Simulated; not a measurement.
# A series of single points on TiAl

System: TiAl (2 atoms in the cell).
Method: Kohn-Sham DFT of a periodic cell, PBE, built-in PAW, no spin polarisation.

The 5 runs differ only in the geometry, by an even scaling of the cell at fixed fractional positions. The structure derives from an entry of the Crystallography Open Database.

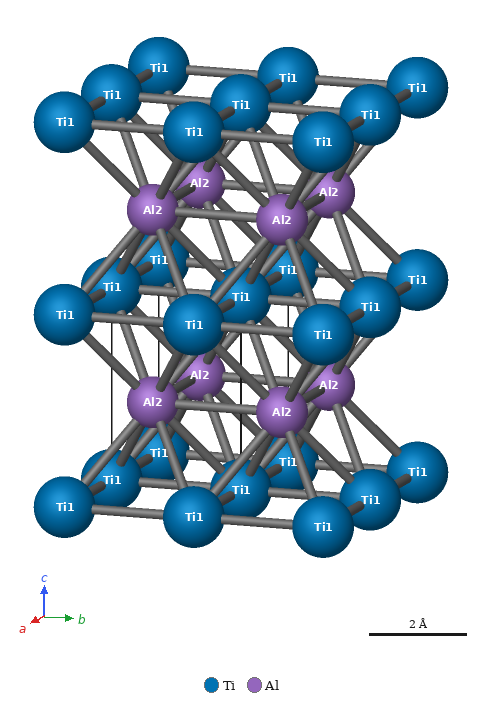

Figure 1. The structure of run 3 (ball-and-stick view of the cell of the calculation, repeated 2 × 2 × 2, seen slightly off an axis; atoms are numbered from 1 in the order of the input).

## Input of run 3
```yaml
crystal:
  lattice:
    - [2.8373, 0.0, 0.0]
    - [0.0, 2.8373, 0.0]
    - [0.0, 0.0, 4.0591]
  atoms:
    - { symbol: Ti, position: [0.0, 0.0, 0.0] }
    - { symbol: Al, position: [0.5, 0.5, 0.5] }
hamiltonian:
  xc: pbe
  pseudopotentials: { kind: paw }
kpoints:
  mp_grid: { grid: [9, 9, 7] }
scf:
  occupations: { method: fermi_dirac, width: 0.05 }
output:
  forces: true
  stress: true
  eigenvalues: true
```

Command:
```bash
dft run input.yaml --threads 2 --pin off --max-ram 5120MiB --backend cpu --events-out ev --progress --plain --runs-dir out
```

Run 2 differs from it as follows:
```diff
-    - [2.8373, 0.0, 0.0]
-    - [0.0, 2.8373, 0.0]
-    - [0.0, 0.0, 4.0591]
+    - [2.7989534074, 0.0, 0.0]
+    - [0.0, 2.7989534074, 0.0]
+    - [0.0, 0.0, 4.0042405724]
```

## Results, with one run withheld

```tsv
run	volume per atom (Å³)	free energy per atom, from the lowest run given (meV)	pressure (GPa)
1	15.358	18.60	7.12
2	15.685	?	?
3	16.338	0.00	−0.65
4	16.665	3.52	−2.77
5	16.992	11.15	−4.68
```

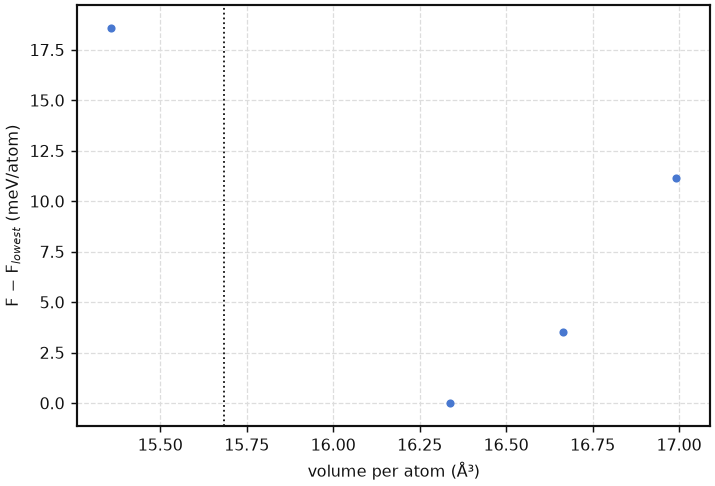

Figure 2. Free energy per atom of the runs given; the dotted line marks run 2.

What should run 2 give?

A quadratic polynomial in V^(−2/3) (the Birch–Murnaghan form), fitted to the 4 runs given, misses them by under 0.01 meV per atom. With x = V^(−2/3) − 0.15543 Å⁻², it reads F = −0.069973 − 513.83 x + 5.3315e+05 x² (meV per atom). At run 2 it gives 7.03 meV per atom, and the run itself gives 7.04. The slope of the fit gives a pressure −dF/dV of 4.26 GPa there, and the run prints 4.27 GPa. The fit has its minimum at 16.244 Å³ per atom, where V d²F/dV² gives 114 GPa. Cell shape and fractional positions are held, so this is the stiffness under even scaling; the relaxed bulk modulus wasn't computed.

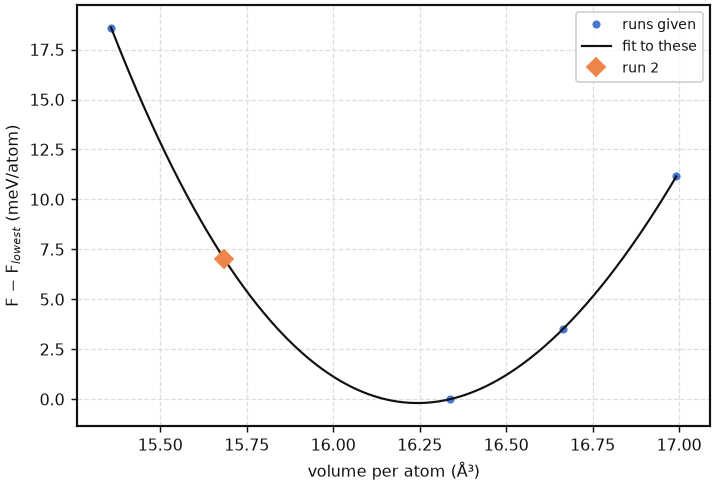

Figure 3. The fit and the withheld run.

## Output, shortened to warnings, some set-up lines, iterations and results (run 2)
```
Basis set: ecut = 420 eV, 617 PW (Γ), exchange–correlation on 40×40×54 points (8 copies of the dense FFT grid, shifted against one another)
Symmetry: 16 space group operations
k-points: 60 of 567
Initial density: superposition of atomic densities (neutral atoms: chi_scale 0, normalization atom), corrected by the library's trained network
[...]
SCF iter   1: F=—  HF=-3037.969077 eV  |F-HF|=—  |Δ(HF+E_count)|=         —  Δρ=4.18e-3  dr2=5.76e-3  ethr=1.77e-3  ⟨swp⟩=5.0  Hψ=3641  notcnv=0
SCF iter   2: F=—  HF=-3037.968533 eV  |F-HF|=—  |Δ(HF+E_count)|=   5.43e-4  Δρ=2.51e-3  dr2=2.75e-3  ethr=3.84e-5  ⟨swp⟩=1.0  Hψ=1200  notcnv=0
SCF iter   3: F=—  HF=-3037.968155 eV  |F-HF|=—  |Δ(HF+E_count)|=   3.79e-4  Δρ=1.89e-4  dr2=3.45e-6  ethr=1.83e-5  ⟨swp⟩=1.8  Hψ=821  notcnv=0
SCF iter   4: F=—  HF=-3037.968237 eV  |F-HF|=—  |Δ(HF+E_count)|=   8.26e-5  Δρ=4.42e-5  dr2=3.13e-7  ethr=2.30e-8  ⟨swp⟩=2.5  Hψ=1106  notcnv=0
SCF iter   5: F=-3037.968237 eV  HF=-3037.968238 eV  |F-HF|=2.13e-8  |Δ(HF+E_count)|=   6.17e-8  Δρ=9.52e-6  dr2=3.36e-8  ethr=2.09e-9  ⟨swp⟩=2.1  Hψ=975  notcnv=0
SCF iter   6: F=-3037.968237 eV  HF=-3037.968237 eV  |F-HF|=1.62e-10  |Δ(HF+E_count)|=   7.91e-9  Δρ=1.54e-6  dr2=4.99e-10  ethr=2.24e-10  ⟨swp⟩=1.9  Hψ=2246  notcnv=0
SCF 1 converged in 6 iterations: F = -3037.968237 eV  dr2 = 4.99e-10
SCF converged after 6 iterations
Free energy (F): -3037.968237 eV
Harris-Foulkes:  -3037.968237 eV  (|F-HF|=1.62e-10)
Internal energy: -3037.951517 eV  (E = F + TS)
E sigma→0 (E₀):  -3037.959877 eV
Entropy (-TS):   -0.016720 eV (-8.360 meV/atom)
Fermi energy:    11.424347 eV
--- Per-component energies (eV) ---
  E_band       = -157.779153
  E_kinetic    = 297.886061
  E_local      = -1058.256861  (includes V_loc(G=0)·N_el)
  E_nonlocal   = 19.292715
  E_hartree    = 455.578015
  E_xc         = -138.276897
  E_vxc        = -152.326447  (∫ρ·V_xc dr)
  E_paw        = -1515.748852  (= ΣΔE_a)
  E_vpaw       = -175.530076  (= ΣTr[D̂ρ^β])
  E_aug_tail   = 0.000126  (compensation charges beyond the density's cutoff)
  E_ewald      = -1098.425823
  E_smearing   = -0.016720  (= −TS)
  E_closure    = 0.000000  (closes the sum)
  Σ components = -3037.968237   (vs F -3037.968237, Δ=0.00e0)
--- Forces (eV/Å), atoms counted from 1 ---
  atom   1  Ti     0.00000000     0.00000000     0.00000000
  atom   2  Al     0.00000000     0.00000000     0.00000000
  max |Σ_I F_I| component: 4.93e-32 eV/Å
--- Stress (GPa, compression-positive) ---
        4.000350       0.000000       0.000000
        0.000000       4.000350       0.000000
        0.000000       0.000000       4.800108
  P = ⅓ Tr σ = 4.2669 GPa (42.669 kbar)
```

Time and hardware: 5 timed runs behind this (PBE single point; inputs of 2 atoms) took 0.76 to 0.8 s of wall time each (median 0.78 s), on 2 threads of Arm Neoverse V1. The hosts were shared, and the program was a development build.
